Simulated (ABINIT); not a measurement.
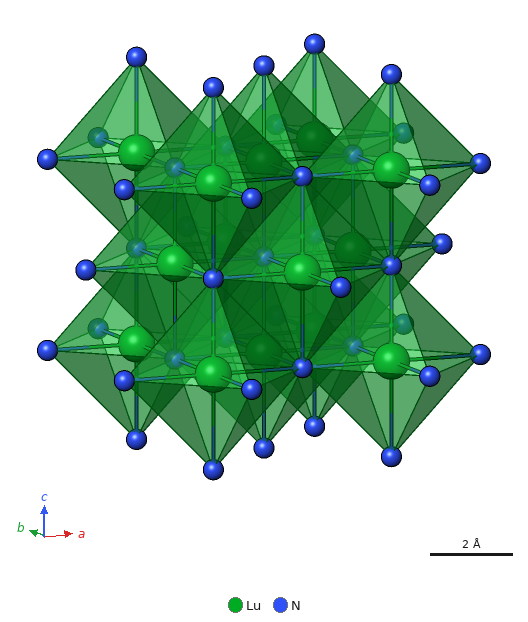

*The structure as given in the input (polyhedral view of the cell 4 times as large as that of the calculation, set on its symmetry axes, seen slightly off an axis; polyhedra are completed across the faces of the cell).*

Run report: LuN, phonon calculation (part 1 of 2)

The run: phonon calculation of LuN (2 atoms in the cell). Method and program: Kohn-Sham DFT of a periodic cell, PBE, JTH PAW PBE v2.0, no spin polarisation (ABINIT 10.8.3).

The structure derives from an entry of the Crystallography Open Database.

**Input file**
```
ndtset 2

pp_dirpath "./"
pseudos "Lu.GGA_PBE-JTH.xml, N.GGA_PBE-JTH.xml"

acell 3*1.0 Angstrom
rprim
     0.0000000000     2.3830000000     2.3830000000
     2.3830000000     0.0000000000     2.3830000000
     2.3830000000     2.3830000000     0.0000000000
ntypat 2
znucl 71 7
natom 2
typat 1 2
xred
            0.0            0.0            0.0
            1/2            1/2            1/2

ecut 22.0
pawecutdg 44.0
pawxcdev 0

ngkpt 8 8 8
nshiftk 4
shiftk
     0.5000000000     0.5000000000     0.5000000000
     0.5000000000     0.0000000000     0.0000000000
     0.0000000000     0.5000000000     0.0000000000
     0.0000000000     0.0000000000     0.5000000000

ixc 11

nband 23
occopt 7
tsmear 0.2 eV

nstep 80

prteig 0
prtebands 0
prtwf 0
prtden 0
prtpot 0

kptopt1 1
tolvrs1 1.0e-11
prtwf1 1
tolwfr1 1.0e-14
nbdbuf1 4
nline1 6

rfphon2 1
rfatpol2 1 2
rfdir2 1 1 1
getwfk2 1
kptopt2 2
nqpt2 1
qpt2 0.0 0.0 0.0
tolvrs2 1.0e-9
```

**File mrgddb.in**
```
merged_DDB
LuN
2
runo_DS1_DDB
runo_DS2_DDB
```

**File anaddb.abi**
```
ddb_filepath "merged_DDB"
output_file "anaddb.abo"
outdata_prefix "ana"
asr 2
chneut 0
dipdip 0
dieflag 0
enunit 0
eivec 1
nph1l 1
qph1l 0.0 0.0 0.0 1.0
```

Machine: 1 thread of Arm Neoverse V1, 112 GiB of memory available, shared host.

Launch command:
```bash
abinit run.abi > log 2>&1
mrgddb < mrgddb.in > mrgddb.log 2>&1
anaddb anaddb.abi > anaddb.log 2>&1
```

**Output**
```
.Version 10.8.3 of ABINIT
 DATASET    1 : space group Fm -3 m (#225); Bravais cF (face-center cubic)
================================================================================
 Values of the parameters that define the memory need for DATASET  1.
     intxc =       0    ionmov =       0      iscf =      17    lmnmax =      32
     lnmax =       8     mgfft =      30  mpssoang =       4    mqgrid =    3001
     natom =       2  nloc_mem =       2    nspden =       1   nspinor =       1
    nsppol =       1      nsym =      48    n1xccc =       1    ntypat =       2
    occopt =       7   xclevel =       2
       mpw =         917          nfft =       27000          nkpt =          60
 PAW method is used; the additional fine FFT grid is defined by:
   mgfftf=        40    nfftf =     64000
================================================================================
================================================================================

 DATASET    2 : space group Fm -3 m (#225); Bravais cF (face-center cubic)
================================================================================
 Values of the parameters that define the memory need for DATASET  2 (RF).
     intxc =       0      iscf =       7    lmnmax =      32     lnmax =       8
     mgfft =      30  mpssoang =       4    mqgrid =    3001     natom =       2
  nloc_mem =       2    nspden =       1   nspinor =       1    nsppol =       1
      nsym =      48    n1xccc =       1    ntypat =       2    occopt =       7
   xclevel =       2
      nfft =       27000          nkpt =        1024
================================================================================
================================================================================

--------------------------------------------------------------------------------
------------- Echo of variables that govern the present computation ------------
--------------------------------------------------------------------------------
 -outvars: echo values of preprocessed input variables --------
            acell      1.8897261259E+00  1.8897261259E+00  1.8897261259E+00 Bohr
              amu      1.74967000E+02  1.40067400E+01
             ecut      2.20000000E+01 Hartree
           getwfk1          0
           getwfk2          1
             iscf1         17
             iscf2          7
              ixc          11
           jdtset        1    2
                       outvar_i_n : Printing only first  50 k-points.
           kptopt1          1
           kptopt2          2
         kptrlatt        8   -8    8     -8    8    8     -8   -8    8
          kptrlen      7.20514777E+01
            natom           2
            nband1         23
            nband2         23
           nbdbuf1          4
           nbdbuf2          2
           ndtset           2
            ngfft          30      30      30
          ngfftdg          40      40      40
             nkpt1         60
             nkpt2       1024
            nline1          6
            nline2          4
             nqpt1          0
             nqpt2          1
            nstep          80
             nsym          48
           ntypat           2
                       prtocc : prtvol=0, do not print more k-points.
                       prtocc : prtvol=0, do not print more k-points.
           occopt           7
        optdriver1          0
        optdriver2          1
        pawecutdg      4.40000000E+01 Hartree
         pawxcdev           0
           prtden           0
        prtebands           0
           prteig           0
            prtwf1          1
            prtwf2          0
           rfphon1          0
           rfphon2          1
            rprim      0.0000000000E+00  2.3830000000E+00  2.3830000000E+00
                       2.3830000000E+00  0.0000000000E+00  2.3830000000E+00
                       2.3830000000E+00  2.3830000000E+00  0.0000000000E+00
           shiftk      5.00000000E-01  5.00000000E-01  5.00000000E-01
          spgroup         225
           tolvrs1     1.00000000E-11
           tolvrs2     1.00000000E-09
           tolwfr1     1.00000000E-14
           tolwfr2     0.00000000E+00
           tsmear      7.34986444E-03 Hartree
            typat      1  2
           useylm           1
                       outvars : Printing only first  50 k-points.
           xangst      0.0000000000E+00  0.0000000000E+00  0.0000000000E+00
                       2.3830000000E+00  2.3830000000E+00  2.3830000000E+00
            xcart      0.0000000000E+00  0.0000000000E+00  0.0000000000E+00
                       4.5032173580E+00  4.5032173580E+00  4.5032173580E+00
             xred      0.0000000000E+00  0.0000000000E+00  0.0000000000E+00
                       5.0000000000E-01  5.0000000000E-01  5.0000000000E-01
            znucl       71.00000    7.00000

================================================================================

 chkinp: Checking input parameters for consistency, jdtset=   1.

 chkinp: Checking input parameters for consistency, jdtset=   2.

================================================================================
== DATASET  1 ==================================================================

--- !DatasetInfo
iteration_state: {dtset: 1, }
dimensions: {natom: 2, nkpt: 60, mband: 23, nsppol: 1, nspinor: 1, nspden: 1, mpw: 917, }
cutoff_energies: {ecut:  22.0, pawecutdg:  44.0, }
electrons: {nelect:   3.00000000E+01, charge:   0.00000000E+00, occopt:   7.00000000E+00, tsmear:   7.34986444E-03, }
meta: {optdriver: 0, ionmov: 0, optcell: 0, iscf: 17, paral_kgb: 0, }
...

 Exchange-correlation functional for the present dataset will be:
  GGA: Perdew-Burke-Ernzerhof functional - ixc=11
  J.P.Perdew, K.Burke, M.Ernzerhof, PRL 77, 3865 (1996)

 Real(R)+Recip(G) space primitive vectors, cartesian coordinates (Bohr,Bohr^-1):
 R(1)=  0.0000000  4.5032174  4.5032174  G(1)= -0.1110317  0.1110317  0.1110317
 R(2)=  4.5032174  0.0000000  4.5032174  G(2)=  0.1110317 -0.1110317  0.1110317
 R(3)=  4.5032174  4.5032174  0.0000000  G(3)=  0.1110317  0.1110317 -0.1110317
 Unit cell volume ucvol=  1.8264119E+02 bohr^3
 Angles (23,13,12)=  6.00000000E+01  6.00000000E+01  6.00000000E+01 degrees

 Coarse grid specifications (used for wave-functions):

 getcut: wavevector=  0.0000  0.0000  0.0000  ngfft=  30  30  30
         ecut(hartree)=     22.000   => boxcut(ratio)=   2.23352

 getcut : COMMENT -
  Note that boxcut > 2.2 ; recall that boxcut=Gcut(box)/Gcut(sphere) = 2
  is sufficient for exact treatment of convolution.
  Such a large boxcut is a waste : you could raise ecut
  e.g. ecut=   27.437244 Hartrees makes boxcut=2

 Fine grid specifications (used for densities):

 getcut: wavevector=  0.0000  0.0000  0.0000  ngfft=  40  40  40
         ecut(hartree)=     44.000   => boxcut(ratio)=   2.10344

--- Pseudopotential description ------------------------------------------------
- pspini: atom type   1  psp file is ./Lu.GGA_PBE-JTH.xml
 Pseudopotential format is: paw10
 basis_size (lnmax)=  8 (lmn_size= 32), orbitals=   0   0   1   1   2   2   3   3
 Spheres core radius: rc_sph= 2.50723334
 Shapefunction is SIN type: shapef(r)=[sin(pi*r/rshp)/(pi*r/rshp)]**2
 Radius for shape functions =  2.31030136
 Compensation charge density is not taken into account in XC energy/potential

- pspini: atom type   2  psp file is ./N.GGA_PBE-JTH.xml
 Pseudopotential format is: paw10
 basis_size (lnmax)=  4 (lmn_size=  8), orbitals=   0   0   1   1
 Spheres core radius: rc_sph= 1.20497474
 Shapefunction is SIN type: shapef(r)=[sin(pi*r/rshp)/(pi*r/rshp)]**2
 Radius for shape functions =  1.00243812
 Compensation charge density is not taken into account in XC energy/potential

   2.33162389E+03                                ecore*ucvol(ha*bohr**3)
--------------------------------------------------------------------------------

================================================================================

--- !BeginCycle
iteration_state: {dtset: 1, }
solver: {iscf: 17, nstep: 80, nline: 6, wfoptalg: 10, }
tolerances: {tolwfr: 1.00E-14, tolvrs: 1.00E-11, }
...

     iter   Etot(hartree)      deltaE(h)  residm     nres2
 ETOT  1  -283.04948678155    -2.830E+02 3.579E+01 5.410E+01
 ETOT  2  -290.87666009328    -7.827E+00 1.306E+00 2.261E+03
 ETOT  3  -287.92150362566     2.955E+00 7.712E+00 1.563E+02
 ETOT  4  -288.09639121232    -1.749E-01 1.297E-01 1.186E+02
 ETOT  5  -287.92534157394     1.710E-01 1.431E-01 4.613E+01
 ETOT  6  -287.81813981467     1.072E-01 9.123E-02 1.041E+01
 ETOT  7  -287.78234879469     3.579E-02 1.336E-01 1.647E+00
 ETOT  8  -287.77352607967     8.823E-03 5.842E-02 2.690E-01
 ETOT  9  -287.77275378023     7.723E-04 2.234E-02 2.254E-02
 ETOT 10  -287.77514664509    -2.393E-03 1.055E-02 1.943E-01
 ETOT 11  -287.77688971649    -1.743E-03 2.053E-03 2.632E-01
 ETOT 12  -287.77770453470    -8.148E-04 1.322E-03 4.292E-01
 ETOT 13  -287.77710399511     6.005E-04 5.780E-03 3.721E-01
 ETOT 14  -287.77702439969     7.960E-05 1.162E-05 2.219E-01
 ETOT 15  -287.77661588059     4.085E-04 3.252E-04 8.897E-02
 ETOT 16  -287.77662550939    -9.629E-06 2.622E-07 6.899E-02
 ETOT 17  -287.77654291074     8.260E-05 4.193E-03 1.108E-01
 ETOT 18  -287.77669703489    -1.541E-04 1.247E-04 3.019E-01
 ETOT 19  -287.77645650296     2.405E-04 8.434E-04 1.057E-01
 ETOT 20  -287.77646860171    -1.210E-05 4.002E-05 7.677E-02
 ETOT 21  -287.77643562869     3.297E-05 6.426E-06 4.531E-02
 ETOT 22  -287.77642030819     1.532E-05 1.285E-05 3.300E-02
 ETOT 23  -287.77638469415     3.561E-05 4.702E-05 5.498E-04
 ETOT 24  -287.77638172962     2.965E-06 1.007E-04 1.264E-03
 ETOT 25  -287.77638714175    -5.412E-06 2.763E-07 1.820E-04
 ETOT 26  -287.77638706158     8.017E-08 1.130E-07 1.255E-04
 ETOT 27  -287.77638731021    -2.486E-07 2.117E-05 3.816E-04
 ETOT 28  -287.77638708218     2.280E-07 1.654E-07 3.434E-04
 ETOT 29  -287.77638665352     4.287E-07 2.682E-06 9.595E-05
 ETOT 30  -287.77638668168    -2.816E-08 2.080E-07 1.152E-04
 ETOT 31  -287.77638657328     1.084E-07 6.777E-08 2.570E-05
 ETOT 32  -287.77638656845     4.829E-09 7.888E-09 1.073E-05
 ETOT 33  -287.77638655704     1.142E-08 2.644E-08 3.719E-07
 ETOT 34  -287.77638655467     2.368E-09 3.364E-08 1.041E-07
 ETOT 35  -287.77638655658    -1.907E-09 1.857E-09 1.313E-07
 ETOT 36  -287.77638655695    -3.719E-10 2.361E-11 9.716E-08
 ETOT 37  -287.77638655690     4.457E-11 1.081E-10 1.037E-07
 ETOT 38  -287.77638655679     1.110E-10 2.986E-11 3.199E-08
 ETOT 39  -287.77638655683    -4.150E-11 9.144E-11 2.587E-08
 ETOT 40  -287.77638655688    -4.758E-11 1.589E-12 2.939E-08
 ETOT 41  -287.77638655685     3.422E-11 1.780E-10 7.486E-08
 ETOT 42  -287.77638655688    -2.876E-11 1.227E-11 8.520E-08
 ETOT 43  -287.77638655675     1.206E-10 1.945E-10 3.170E-08
 ETOT 44  -287.77638655670     5.502E-11 8.962E-11 1.930E-09
 ETOT 45  -287.77638655668     1.575E-11 8.134E-11 2.650E-10
 ETOT 46  -287.77638655669    -6.537E-12 3.016E-12 6.789E-10
 ETOT 47  -287.77638655669    -3.411E-13 3.358E-13 3.321E-11
 ETOT 48  -287.77638655669     5.684E-14 1.337E-12 2.015E-11
 ETOT 49  -287.77638655669     3.411E-13 6.666E-14 3.706E-11
 ETOT 50  -287.77638655669    -1.137E-13 2.313E-13 2.213E-11
 ETOT 51  -287.77638655669    -1.023E-12 6.481E-14 3.154E-12
 ETOT 52  -287.77638655669    -3.411E-13 2.671E-14 1.236E-13
 ETOT 53  -287.77638655669    -2.842E-13 9.939E-15 2.729E-13

 At SCF step   53  max residual=  9.94E-15 < tolwfr=  1.00E-14 AND nres2   =  2.73E-13 < tolvrs=  1.00E-11 =>converged.

 Cartesian components of stress tensor (hartree/bohr^3)
  sigma(1 1)= -2.24326135E-05  sigma(3 2)=  0.00000000E+00
  sigma(2 2)= -2.24326135E-05  sigma(3 1)=  0.00000000E+00
  sigma(3 3)= -2.24326135E-05  sigma(2 1)=  0.00000000E+00

--- !ResultsGS
iteration_state: {dtset: 1, }
comment   : Summary of ground state results
lattice_vectors:
- [  0.0000000,   4.5032174,   4.5032174, ]
- [  4.5032174,   0.0000000,   4.5032174, ]
- [  4.5032174,   4.5032174,   0.0000000, ]
lattice_lengths: [   6.36851,    6.36851,    6.36851, ]
lattice_angles: [ 60.000,  60.000,  60.000, ] # degrees, (23, 13, 12)
lattice_volume:   1.8264119E+02
convergence: {deltae: -2.842E-13, res2:  2.729E-13, residm:  9.939E-15, diffor: null, }
etotal    :  -2.87776387E+02
entropy   :   0.00000000E+00
fermie    :   3.01324690E-01
cartesian_stress_tensor: # hartree/bohr^3
- [ -2.24326135E-05,   0.00000000E+00,   0.00000000E+00, ]
- [  0.00000000E+00,  -2.24326135E-05,   0.00000000E+00, ]
- [  0.00000000E+00,   0.00000000E+00,  -2.24326135E-05, ]
pressure_GPa:   6.5999E-01
xred      :
- [  0.0000E+00,   0.0000E+00,   0.0000E+00, Lu]
- [  5.0000E-01,   5.0000E-01,   5.0000E-01,  N]
cartesian_forces: # hartree/bohr
- [ -0.00000000E+00,  -0.00000000E+00,  -0.00000000E+00, ]
- [ -0.00000000E+00,  -0.00000000E+00,  -0.00000000E+00, ]
force_length_stats: {min:   0.00000000E+00, max:   0.00000000E+00, mean:   0.00000000E+00, }
...

 Integrated electronic density in atomic spheres:
 ------------------------------------------------
 Atom  Sphere_radius  Integrated_density
    1        2.50723         22.85454005
    2        1.20497          2.53663420

================================================================================

 ----iterations are completed or convergence reached----

 Mean square residual over all n,k,spin=   43.400E-16; max=  99.392E-16
 reduced coordinates (array xred) for    2 atoms
       0.000000000000      0.000000000000      0.000000000000
       0.500000000000      0.500000000000      0.500000000000
 rms dE/dt=  0.0000E+00; max dE/dt=  0.0000E+00; dE/dt below (all hartree)
    1       0.000000000000      0.000000000000      0.000000000000
    2       0.000000000000      0.000000000000      0.000000000000

 cartesian coordinates (angstrom) at end:
    1      0.00000000000000     0.00000000000000     0.00000000000000
    2      2.38300000000000     2.38300000000000     2.38300000000000

 cartesian forces (hartree/bohr) at end:
    1     -0.00000000000000    -0.00000000000000    -0.00000000000000
    2     -0.00000000000000    -0.00000000000000    -0.00000000000000
 frms,max,avg= 0.0000000E+00 0.0000000E+00   0.000E+00  0.000E+00  0.000E+00 h/b
```

Timing: the PBE phonon run behind this took 19 min of wall time on one thread of Arm Neoverse V1. The machine was shared with other jobs.
